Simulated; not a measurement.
# Charge state +1 of Cs_Al in AlN (P6_3mc)

Aim: the structure, spin and electronic states of Cs_Al in AlN (P6_3mc) with charge +1. The model is a cell of 72 host atoms with 1 Al taken out and 1 Cs put in.

Method: plane-wave PAW DFT, r2SCAN; relaxation and single points of a defect supercell at fixed charge in a uniform background.

**1. The starting structure**

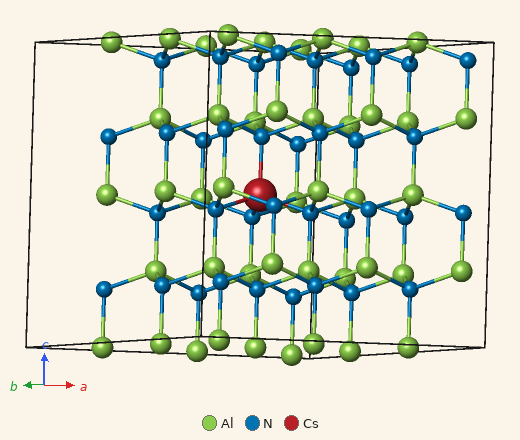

Start, viewed slightly off an axis; aluminium green, nitrogen blue, caesium red. Some periodic images of atoms are drawn too.

The cell holds 72 atoms: 35 Al, 36 N and 1 Cs. Its edges and angles: a = 9.320 Å, b = 9.320 Å, c = 9.956 Å, α = 90.0°, β = 90.0°, γ = 120.0°. It derives from AlN (space group P6_3mc). Nearest the centre at fractional (0.444, 0.556, 0.500): Cs34 at 0.00 Å, N11 at 1.89 Å, N43 at 1.89 Å, N35 at 1.89 Å, N40 at 1.90 Å, Al9 at 3.07 Å, Al13 at 3.07 Å, Al41 at 3.07 Å. The cell carries charge +1.

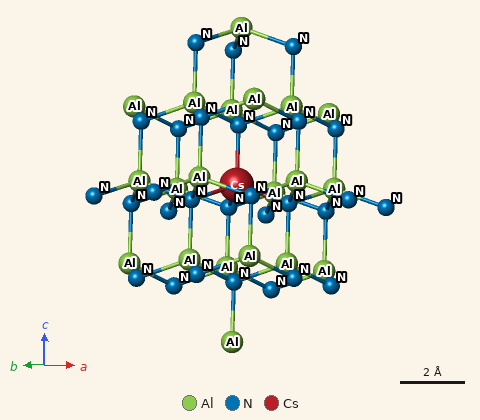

The atoms within 5 Å of the centre.

Structure file:

```xyz
72
Lattice="9.3196 0.0000 0.0000 -4.6598 8.0710 0.0000 0.0000 0.0000 9.9565" Properties=species:S:1:pos:R:3 pbc="T T T"
Al    1.5533    0.8968    2.4852
Al    0.0000    1.7936    4.9743
N     1.5533    0.8968    4.3848
N     0.0000    1.7936    1.8957
Al    1.5533    0.8968    7.4634
Al    0.0000    1.7936    9.9525
N     1.5533    0.8968    9.3631
N     0.0000    1.7936    6.8739
Al    0.0000    3.5871    2.4852
Al   -1.5533    4.4839    4.9743
N     0.0000    3.5871    4.3848
N    -1.5533    4.4839    1.8957
Al    0.0000    3.5871    7.4634
Al   -1.5533    4.4839    9.9525
N     0.0000    3.5871    9.3631
N    -1.5533    4.4839    6.8739
Al   -1.5533    6.2774    2.4852
Al   -3.1065    7.1742    4.9743
N    -1.5533    6.2774    4.3848
N    -3.1065    7.1742    1.8957
Al   -1.5533    6.2774    7.4634
Al   -3.1065    7.1742    9.9525
N    -1.5533    6.2774    9.3631
N    -3.1065    7.1742    6.8739
Al    4.6598    0.8968    2.4852
Al    3.1065    1.7936    4.9743
N     4.6598    0.8968    4.3848
N     3.1065    1.7936    1.8957
Al    4.6598    0.8968    7.4634
Al    3.1065    1.7936    9.9525
N     4.6598    0.8968    9.3631
N     3.1065    1.7936    6.8739
Al    3.1065    3.5871    2.4852
Cs    1.5533    4.4839    4.9743
N     3.1065    3.5871    4.3848
N     1.5533    4.4839    1.8957
Al    3.1065    3.5871    7.4634
Al    1.5533    4.4839    9.9525
N     3.1065    3.5871    9.3631
N     1.5533    4.4839    6.8739
Al    1.5533    6.2774    2.4852
Al    0.0000    7.1742    4.9743
N     1.5533    6.2774    4.3848
N     0.0000    7.1742    1.8957
Al    1.5533    6.2774    7.4634
Al    0.0000    7.1742    9.9525
N     1.5533    6.2774    9.3631
N     0.0000    7.1742    6.8739
Al    7.7663    0.8968    2.4852
Al    6.2130    1.7936    4.9743
N     7.7663    0.8968    4.3848
N     6.2130    1.7936    1.8957
Al    7.7663    0.8968    7.4634
Al    6.2130    1.7936    9.9525
N     7.7663    0.8968    9.3631
N     6.2130    1.7936    6.8739
Al    6.2130    3.5871    2.4852
Al    4.6598    4.4839    4.9743
N     6.2130    3.5871    4.3848
N     4.6598    4.4839    1.8957
Al    6.2130    3.5871    7.4634
Al    4.6598    4.4839    9.9525
N     6.2130    3.5871    9.3631
N     4.6598    4.4839    6.8739
Al    4.6598    6.2774    2.4852
Al    3.1065    7.1742    4.9743
N     4.6598    6.2774    4.3848
N     3.1065    7.1742    1.8957
Al    4.6598    6.2774    7.4634
Al    3.1065    7.1742    9.9525
N     4.6598    6.2774    9.3631
N     3.1065    7.1742    6.8739
```

Known beforehand: the electronic dielectric constant, (4.49, 4.49, 4.72), and the static one, (8.15, 8.15, 9.65), computed on the host (DFPT, PBEsol, on the r2SCAN cell), and a cell off the functional's own equilibrium shifts the ionic part.

The cell's shortest repeat is 9.3 Å.

The total moment is held at 1 μB.

**2. Relaxation, r2SCAN**

Random displacements of about 0.05 Å break the site symmetry at the start, so that the relaxation can reach a distorted minimum if there is one. Forces are taken at one point at (¼, ¼, ¼). The cell holds 1 electron fewer than the neutral one, with a uniform background that keeps it neutral on the whole. The electron count is odd, so at least one spin is unpaired; this run locks the moment at 1 μB.

qp1_M1.relax/input.yaml

```yaml
crystal:
  lattice:
    - [3.10652185, 3.0e-08, 0.0]
    - [-1.55326095, 2.69032682, 0.0]
    - [0.0, 0.0, 4.97823886]
  atoms:
    - { symbol: Al, position: [0.66666667, 0.33333333, 0.49920333] }
    - { symbol: Al, position: [0.33333333, 0.66666667, 0.99920333] }
    - { symbol: "N", position: [0.66666667, 0.33333333, 0.88079667] }
    - { symbol: "N", position: [0.33333333, 0.66666667, 0.38079667] }
  supercell: [3, 3, 2]
  defects: [{ substitution: { at: 33, symbol: Cs } }]
total_charge: 1
basis:
  ecutwfc: 500
  xc_grid: 2
hamiltonian:
  xc: r2scan
  pseudopotentials: { kind: paw, paw: { folder: soft_1 } }
kpoints:
  mp_grid: { grid: [1, 1, 1], shift: [0.25, 0.25, 0.25] }
magnetization:
  spin_polarized: true
  initial_magnetization: 1
  spin_locking: { lock_magnetization: hard }
scf:
  occupations: { method: fixed }
  max_iter: 80
output:
  forces: true
  charged_corrections: { epsilon: [4.49, 4.49, 4.72], static_epsilon: [8.15, 8.15, 9.65] }
relax:
  f_tol: 0.02
  max_steps: 80
  random_displacement: { amplitude: 0.05, seed: 8893 }
checkpoint:
  write: "../qp1_M1.relax.run"
  compress: false
  write_wavefunctions: true
  write_every: 100000
```

Run with:

```console
$ dft run input.yaml --threads 4 --pin off --max-ram 15073MiB --backend cpu --events-out ev --progress --plain --runs-dir out
```

Numbers of over 12 decimals in the logs are rounded to 6 here.

The log of the run:

```text
[... repeated set-up lines and file paths are left out, and long positions are rounded to six places ...]
Warning: This run holds its total moment fixed (magnetization.spin_locking.lock_magnetization: hard) and mixes its density by anderson or broyden (scf.mixing.algorithm, typed or taken by auto). [...]
Engine: dft, aarch64-unknown-linux-gnu
Pseudopotentials: kind: paw
Pseudopotential: Al, paw, valence charge 3, recommended cutoff 500 eV (meta_gga), soft_1/Al.paw
Pseudopotential: N, paw, valence charge 5, recommended cutoff 500 eV (meta_gga), soft_1/N.paw
Pseudopotential: Cs, paw, valence charge 9, recommended cutoff 500 eV (meta_gga), soft_1/Cs.paw
Functional definition: r2SCAN
  parameter k0 = 0.174
  parameter k1 = 0.065
  parameter a1 = 4.9479
  exchange = r2scan_x(k0 = k0, k1 = k1, a1 = a1)
  correlation = r2scan_c
Crystal: 72 atoms, lattice volume = 748.907 Å³
Basis set: ecut = 500 eV, 18913 PW (Γ), exchange–correlation on 144×144×150 points (8 copies of the dense FFT grid, shifted against one another)
Bands: 219, of which v1, the nominal top of the filled ones, is band 147 counted from 1 (146 counted from 0)
Symmetry: 1 space group operations
k-points: 1
Non-local potential: Al, projectors of the file, l = 0: 2, l = 1: 2, l = 2: 1
Non-local potential: N, projectors of the file, l = 0: 2, l = 1: 2, l = 2: 1
Non-local potential: Cs, projectors of the file, l = 0: 3, l = 1: 2, l = 2: 2, l = 3: 2
PAW form: soft (Blöchl's): semilocal exchange-correlation on the pseudo side does not see the compensation charge
PAW frozen core: Al, regenerated for the run's functional (the file was generated under x = pbe(κ = 0.804, μ = 0.219515), c = pbe(β = 0.066725))
PAW frozen core: N, regenerated for the run's functional (the file was generated under x = pbe(κ = 0.804, μ = 0.219515), c = pbe(β = 0.066725))
PAW frozen core: Cs, regenerated for the run's functional (the file was generated under x = pbe(κ = 0.804, μ = 0.219515), c = pbe(β = 0.066725))
PAW one-centre angular grid: Al, 302 points (default); XC on 160 Gauss nodes
PAW one-centre angular grid: N, 302 points (default); XC on 160 Gauss nodes
PAW one-centre angular grid: Cs, 302 points (default); XC on 160 Gauss nodes
Initial density: superposition of atomic densities (chi_scale 0.1, normalization cell, long waves kept (reshape's long-wave potential 0.16 eV rms))
Starting moments: Σ|m| = 1 μB on 72 of 72 sites
Initial wavefunctions: pseudopotential atomic-orbital guess
Functional: x = r2scan, c = r2scan; τ floored in thin density (d = 2e-4 eV/Å³)
SCF iter   1: F=—  HF=-38597.189655 eV  |F-HF|=—  |Δ(HF+E_count)|=         —  Δρ=6.94e-2 (↑6.94e-2 ↓6.88e-2)  dr2=1.76e2  dr2_τ=5.04e0  dr2_m=1.79e-1  M=1.000 μB ∫|m|=1.020 μB  β_m=1.20  ethr=3.10e-3  ⟨swp⟩=5.0  Hψ=1504  notcnv=0  defer=140
preconditioner: auto → Resta (q_TF=auto, 2.333 Å⁻¹)  ε∞=3.3  [insulator: Δε(μ)=0.077 eV  Ē_g=15.205 eV  n_scr=156 (ndim 8)  ℏωp=23.1 eV  f_vac=0.000  ε∞_Penn≈3.3]
spin=Collinear: Resta preconditioning applied to the charge; magnetization (m = ρ↑ − ρ↓) channel mixes plain (no charge-response kernel on spin).
SCF iter   2: F=—  HF=-38561.997635 eV  |F-HF|=—  |Δ(HF+E_count)|=    3.52e1  Δρ=3.55e-2 (↑3.55e-2 ↓3.55e-2)  dr2=4.81e1  dr2_τ=3.93e-1  dr2_m=5.77e-3  M=1.000 μB ∫|m|=1.165 μB  β_m=1.20  ethr=3.10e-3  ⟨swp⟩=3.0  Hψ=759  notcnv=0  defer=141  κ⁻¹=1.0e0(r=1)
SCF iter   3: F=—  HF=-38556.645562 eV  |F-HF|=—  |Δ(HF+E_count)|=    5.35e0  Δρ=1.77e-2 (↑1.77e-2 ↓1.75e-2)  dr2=6.05e0  dr2_τ=6.11e-2  dr2_m=2.00e-2  M=1.000 μB ∫|m|=1.509 μB  β_m=1.20  ethr=3.10e-3  ⟨swp⟩=3.0  Hψ=690  notcnv=0  defer=139  κ⁻¹=6.3e-2(r=2)
SCF iter   4: F=—  HF=-38557.336375 eV  |F-HF|=—  |Δ(HF+E_count)|=   6.91e-1  Δρ=1.24e-2 (↑1.24e-2 ↓1.18e-2)  dr2=2.17e0  dr2_τ=3.23e-2  dr2_m=3.43e-2  M=1.000 μB ∫|m|=2.025 μB  β_m=1.20  ethr=2.06e-3  ⟨swp⟩=2.0  Hψ=460  notcnv=0  defer=141  κ⁻¹=7.0e-3(r=3)
SCF iter   5: F=—  HF=-38557.406933 eV  |F-HF|=—  |Δ(HF+E_count)|=   7.06e-2  Δρ=4.30e-3 (↑4.14e-3 ↓4.30e-3)  dr2=1.98e-1  dr2_τ=4.58e-3  dr2_m=5.64e-2  M=1.000 μB ∫|m|=2.441 μB  β_m=1.20  ethr=7.40e-4  ⟨swp⟩=4.5  Hψ=608  notcnv=0  defer=141  κ⁻¹=1.7e-3(r=4)
SCF iter   6: F=—  HF=-38557.546473 eV  |F-HF|=—  |Δ(HF+E_count)|=   1.40e-1  Δρ=1.74e-3 (↑1.53e-3 ↓1.74e-3)  dr2=5.06e-2  dr2_τ=1.05e-3  dr2_m=2.63e-3  M=1.000 μB ∫|m|=2.294 μB  β_m=1.20  ethr=6.77e-5  ⟨swp⟩=3.0  Hψ=754  notcnv=0  defer=141  κ⁻¹=1.3e-3(r=5)
SCF iter   7: F=—  HF=-38557.564689 eV  |F-HF|=—  |Δ(HF+E_count)|=   1.82e-2  Δρ=6.92e-4 (↑6.70e-4 ↓6.92e-4)  dr2=8.97e-3  dr2_τ=1.74e-4  dr2_m=1.14e-4  M=1.000 μB ∫|m|=2.235 μB  β_m=1.20  ethr=1.73e-5  ⟨swp⟩=3.0  Hψ=603  notcnv=0  defer=141  κ⁻¹=1.2e-4(r=6)
SCF iter   8: F=—  HF=-38557.566084 eV  |F-HF|=—  |Δ(HF+E_count)|=   1.39e-3  Δρ=4.08e-4 (↑3.99e-4 ↓4.08e-4)  dr2=2.76e-3  dr2_τ=4.57e-5  dr2_m=6.52e-5  M=1.000 μB ∫|m|=2.224 μB  β_m=1.20  ethr=3.06e-6  ⟨swp⟩=2.0  Hψ=735  notcnv=0  defer=141  κ⁻¹=1.4e-5(r=7)
SCF iter   9: F=—  HF=-38557.566703 eV  |F-HF|=—  |Δ(HF+E_count)|=   6.19e-4  Δρ=1.99e-4 (↑1.92e-4 ↓1.99e-4)  dr2=6.68e-4  dr2_τ=1.04e-5  dr2_m=1.27e-5  M=1.000 μB ∫|m|=2.225 μB  β_m=1.20  ethr=9.43e-7  ⟨swp⟩=2.0  Hψ=599  notcnv=0  defer=141  κ⁻¹=3.9e-6(r=8)
SCF iter  10: F=—  HF=-38557.566893 eV  |F-HF|=—  |Δ(HF+E_count)|=   1.90e-4  Δρ=7.97e-5 (↑7.97e-5 ↓7.23e-5)  dr2=1.33e-4  dr2_τ=1.29e-6  dr2_m=2.74e-6  M=1.000 μB ∫|m|=2.226 μB  β_m=1.20  ethr=2.28e-7  ⟨swp⟩=2.0  Hψ=596  notcnv=0  defer=141  κ⁻¹=2.6e-6(r=8)
SCF iter  11: F=—  HF=-38557.566932 eV  |F-HF|=—  |Δ(HF+E_count)|=   3.95e-5  Δρ=3.39e-5 (↑3.39e-5 ↓3.39e-5)  dr2=2.33e-5  dr2_τ=3.15e-7  dr2_m=1.51e-6  M=1.000 μB ∫|m|=2.226 μB  β_m=1.20  ethr=4.54e-8  ⟨swp⟩=2.0  Hψ=595  notcnv=0  defer=141  κ⁻¹=6.0e-6(r=8)
SCF iter  12: F=—  HF=-38557.566942 eV  |F-HF|=—  |Δ(HF+E_count)|=   9.45e-6  Δρ=1.76e-5 (↑1.76e-5 ↓1.65e-5)  dr2=5.72e-6  dr2_τ=9.44e-8  dr2_m=3.48e-7  M=1.000 μB ∫|m|=2.227 μB  β_m=1.20  ethr=3.41e-9  ⟨swp⟩=4.0  Hψ=1142  notcnv=0  κ⁻¹=2.4e-6(r=8)
SCF iter  13: F=-38557.566942 eV  HF=-38557.566942 eV  |F-HF|=1.26e-7  |Δ(HF+E_count)|=   4.88e-7  Δρ=8.79e-6 (↑8.79e-6 ↓7.85e-6)  dr2=1.32e-6  dr2_τ=2.25e-8  dr2_m=2.84e-8  M=1.000 μB ∫|m|=2.227 μB  ethr=1.95e-9  ⟨swp⟩=4.0  Hψ=1036  notcnv=0
SCF 1 converged in 13 iterations: F = -38557.566942 eV  dr2 = 1.32e-6
  greatest PAW one-centre occupation: 0.952 electrons in one spin orbital (limit 2), on the Cs atom at site 33 (counted from 0), in its partial waves of l = 0
[...]
SCF iter   2: F=—  HF=-38568.202930 eV  |F-HF|=—  |Δ(HF+E_count)|=   8.32e-5  Δρ=9.95e-5 (↑9.81e-5 ↓9.95e-5)  dr2=3.24e-4  dr2_τ=8.12e-7  dr2_m=7.02e-7  M=1.000 μB ∫|m|=2.963 μB  β_m=1.20  ethr=2.00e-7  ⟨swp⟩=2.0  Hψ=733  notcnv=0  defer=134  κ⁻¹=1.0e0(r=1)
SCF iter   3: F=—  HF=-38568.202855 eV  |F-HF|=—  |Δ(HF+E_count)|=   7.46e-5  Δρ=5.78e-5 (↑5.78e-5 ↓5.77e-5)  dr2=1.05e-4  dr2_τ=4.24e-7  dr2_m=2.03e-7  M=1.000 μB ∫|m|=2.963 μB  β_m=1.20  ethr=1.11e-7  ⟨swp⟩=1.5  Hψ=424  notcnv=0  defer=132  κ⁻¹=9.8e-2(r=2)
SCF iter   4: F=—  HF=-38568.202832 eV  |F-HF|=—  |Δ(HF+E_count)|=   2.30e-5  Δρ=1.89e-5 (↑1.89e-5 ↓1.77e-5)  dr2=5.56e-6  dr2_τ=6.31e-8  dr2_m=9.87e-8  M=1.000 μB ∫|m|=2.963 μB  β_m=1.20  ethr=3.58e-8  ⟨swp⟩=2.0  Hψ=540  notcnv=0  defer=132  κ⁻¹=4.4e-3(r=3)
SCF iter   5: F=—  HF=-38568.202308 eV  |F-HF|=—  |Δ(HF+E_count)|=   5.24e-4  Δρ=1.10e-5 (↑1.10e-5 ↓1.10e-5)  dr2=1.92e-6  dr2_τ=1.96e-8  dr2_m=2.00e-8  M=1.000 μB ∫|m|=2.963 μB  β_m=1.20  ethr=1.90e-9  ⟨swp⟩=2.5  Hψ=596  notcnv=0  defer=132  κ⁻¹=1.8e-3(r=4)
SCF iter   6: F=—  HF=-38568.202309 eV  |F-HF|=—  |Δ(HF+E_count)|=   4.46e-7  Δρ=4.27e-6 (↑4.07e-6 ↓4.27e-6)  dr2=2.82e-7  dr2_τ=3.62e-9  dr2_m=5.22e-9  M=1.000 μB ∫|m|=2.963 μB  β_m=1.20  ethr=6.54e-10  ⟨swp⟩=2.0  Hψ=577  notcnv=0  defer=132  κ⁻¹=2.1e-4(r=5)
SCF iter   7: F=-38568.202309 eV  HF=-38568.202309 eV  |F-HF|=2.17e-8  |Δ(HF+E_count)|=   1.16e-7  Δρ=1.23e-6 (↑1.23e-6 ↓1.17e-6)  dr2=2.05e-8  dr2_τ=4.16e-10  dr2_m=6.02e-10  M=1.000 μB ∫|m|=2.963 μB  ethr=3.41e-11  ⟨swp⟩=3.0  Hψ=1032  notcnv=0
SCF 9 converged in 7 iterations: F = -38568.202309 eV  dr2 = 2.05e-8
relax step   9: F+E_penalty+E_count = -38568.20230870 eV  Δ(F+E_penalty+E_count) = -7.126e-4 eV  max|allowed force component| = 5.739e-3 eV/Å  Δτ_max = 0.0037 Å  (7 SCF iters, accepted)
NSCF: frozen V_eff on 1 k-points
the band table was solved once a step of the walk had ended and its energy, with any forces and stress, was formed, with the checks that follow a solve (2410 applications of the Hamiltonian). They found nothing against the state; [...]
iter 1 solved again at ethr=7.02e-12 eV; its pass at ethr=3.10e-3 eV (dr2=2.06e-8 eV) is discarded
SCF iter   1: F=—  HF=-38568.202309 eV  |F-HF|=—  |Δ(HF+E_count)|=         —  Δρ=1.23e-6 (↑1.23e-6 ↓1.17e-6)  dr2=2.05e-8  dr2_τ=4.15e-10  dr2_m=6.00e-10  M=1.000 μB ∫|m|=2.963 μB  β_m=1.20  ethr=7.02e-12  ⟨swp⟩=1.0  Hψ=1216  notcnv=0
SCF iter   2: F=-38568.202309 eV  HF=-38568.202309 eV  |F-HF|=1.27e-8  |Δ(HF+E_count)|=   1.21e-8  Δρ=8.71e-7 (↑8.64e-7 ↓8.71e-7)  dr2=1.12e-8  dr2_τ=1.73e-10  dr2_m=1.92e-11  M=1.000 μB ∫|m|=2.963 μB  ethr=7.01e-12  ⟨swp⟩=2.0  Hψ=739  notcnv=0
SCF 10 converged in 2 iterations: F = -38568.202309 eV  dr2 = 1.12e-8
NSCF: frozen V_eff on 1 k-points
the band table was solved once a step of the walk had ended and its energy, with any forces and stress, was formed, with the checks that follow a solve (1576 applications of the Hamiltonian). They found nothing against the state; [...]
SCF converged after 2 iterations
Stability not checked: this state was not tested for a lower state beside it, because the mixer in use, unlike msr1, does not test its closes by its own steps (another_mixer; see scf.mixing.algorithm and scf.lower_state_search)
Magnetization: 1.0000 μB (147.0000 up, 146.0000 down)
Absolute magnetization: 2.9656 μB (∫|ρ↑−ρ↓|, with the PAW one-centre terms)
Spin contamination: 0.9718 ħ² per cell (⟨S²⟩ above its minimum at these occupations)
Per-site moments (μB) at R_I (Å): [(4.162151541068383e-5, 0.769909), (-0.00125603, 0.761464), (0.00048954, 0.773106), [... 69 left out ...]
Free energy (F): -38568.202309 eV
Harris-Foulkes:  -38568.202309 eV  (|F-HF|=1.27e-8)
Internal energy: -38568.202309 eV  (E = F + TS)
E sigma→0 (E₀):  -38568.202309 eV
Fermi energy:    7.995340 (↑ 7.995340, ↓ 7.987263) eV
--- Per-component energies (eV) ---
  E_band       = 466.663193
  E_kinetic    = 5812.551641
  E_local      = -7575.657972  (includes V_loc(G=0)·N_el)
  E_nonlocal   = 1590.528694
  E_hartree    = 2829.264192
  E_xc         = -3599.397088
  E_vxc        = -4360.580152  (∫ρ·V_xc dr)
  E_paw        = -26392.765497  (= ΣΔE_a)
  E_vpaw       = -889.570340  (= ΣTr[D̂ρ^β])
  E_aug_tail   = 0.000335  (compensation charges beyond the density's cutoff)
  E_vtau       = 230.862486  (kinetic-family band-sum trace: ∫τ·v_τ [+ j·A + Jᵃ·Aᵃ] dr)
  E_ewald      = -11229.608378
  E_core_change = -3.118236  (= ΣΔE_core)
  E_smearing   = -0.000000  (= −TS)
  E_closure    = 0.000000  (closes the sum)
  E_deformation_potential = 17.741588  (in the stress; not in F)
  Σ components = -38568.202309   (vs F -38568.202309, Δ=0.00e0)
--- Forces (eV/Å), atoms counted from 1 ---
  atom   1  Al    -0.00160102    -0.00034646     0.00031551
  atom   2  Al     0.00126719     0.00008865    -0.00066659
  [... 6 atoms left out ...]
  atom   9  Al    -0.00310452     0.00007868    -0.00334436
  [... 1 atom left out ...]
  atom  11  N     -0.00023106    -0.00071588     0.00340177
  [... 1 atom left out ...]
  atom  13  Al     0.00105565     0.00065498    -0.00107131
  [... 20 atoms left out ...]
  atom  34  Cs     0.00160136    -0.00279224    -0.00617302
  atom  35  N      0.00050833    -0.00112516     0.00225501
  [... 1 atom left out ...]
  atom  37  Al    -0.00131833    -0.00083465    -0.00017828
  [... 2 atoms left out ...]
  atom  40  N     -0.00345257     0.00088768     0.00146495
  atom  41  Al    -0.00276518     0.00045692    -0.00464564
  [... 1 atom left out ...]
  atom  43  N      0.00016133     0.00084873     0.00332886
  [... 1 atom left out ...]
  atom  45  Al    -0.00120595    -0.00196010     0.00146600
  [... 27 atoms left out ...]
  max |Σ_I F_I| component: 3.13e-2 eV/Å
--- Charged-cell corrections in eV (Makov–Payne, q = +1.000 e, ε = [8.150, 8.150, 9.650]) ---
  F (periodic)     = -38568.202309  (uncorrected; the corrections below are reported, never added to it)
  E_corr1          = +0.262777  (monopole, q²α_M/2ε̄L, of the cell on which ε is isotropic)
  F Makov-Payne    = -38567.939531  (F + E_corr1; no measured alignment; for a localised charge, not one spread in a band: unchecked)
  no potential alignment in this run, which stands beside a crystal: run the host's input off dft write-host-input, and read the two finished runs by dft place-levels (neither reads a slab, a wire or a sheet, whose cell leaves a vacuum)
--- Band table (eV) ---
  k-point 0 ↑: bands = ["-13.8026", "-8.6584", "-8.3289", "-8.1821", [... 211 left out ...] "18.2796", "18.3166", "18.4150", "18.5531"]
  k-point 0 ↓: bands = ["-13.6928", "-8.5149", "-8.3332", "-8.1139", [... 211 left out ...] "18.2894", "18.3273", "18.4214", "18.5861"]
--- Relaxed structure (9 steps of the walk, 9 accepted, 0 SCFs on fresh bases) ---
  F+E_penalty+E_count = -38568.20230870 eV   max|allowed force component| = 5.739e-3 eV/Å
  atoms:
    - { symbol: Al, position: [0.222047, 0.110155, 0.249255] }
    - { symbol: Al, position: [0.103783, 0.212891, 0.502068] }
    [... 6 atoms left out ...]
    - { symbol: Al, position: [0.217331, 0.441739, 0.229637] }
    [... 1 atom left out ...]
    - { symbol: N, position: [0.166552, 0.416655, 0.418992] }
    [... 1 atom left out ...]
    - { symbol: Al, position: [0.215928, 0.441073, 0.766815] }
    [... 20 atoms left out ...]
    - { symbol: Cs, position: [0.443729, 0.556402, 0.506627] }
    - { symbol: N, position: [0.582836, 0.417429, 0.419395] }
    [... 1 atom left out ...]
    - { symbol: Al, position: [0.559001, 0.441231, 0.766681] }
    [... 2 atoms left out ...]
    - { symbol: N, position: [0.444789, 0.555361, 0.763401] }
    - { symbol: Al, position: [0.558450, 0.782846, 0.229670] }
    [... 1 atom left out ...]
    - { symbol: N, position: [0.583528, 0.833519, 0.418973] }
    [... 1 atom left out ...]
    - { symbol: Al, position: [0.559099, 0.784242, 0.766761] }
    [... 27 atoms left out ...]
```

Run time: 4.7 min. Hardware: 4 threads of Arm Neoverse V1, shared host; peak memory 2.7 GiB; 18 min of CPU time.

(Continued in part 2 of 2.)

[Logs are printed without paths, hosts, clocks, repeated set-up lines and the standing remarks that a program may print on its own settings, such as how far it seeks lower states.]

[Hosts, paths, dates, database ids (printed as entryN), source tags and the programs' standing remarks are cut or masked in the printed files.]

[A defect's name tells the site on which it was built; relaxed atoms can leave that site.]

[For some hosts the program warned that the k-mesh of the response run may be too coarse for force constants and the static dielectric constant; such warnings are not shown here.]
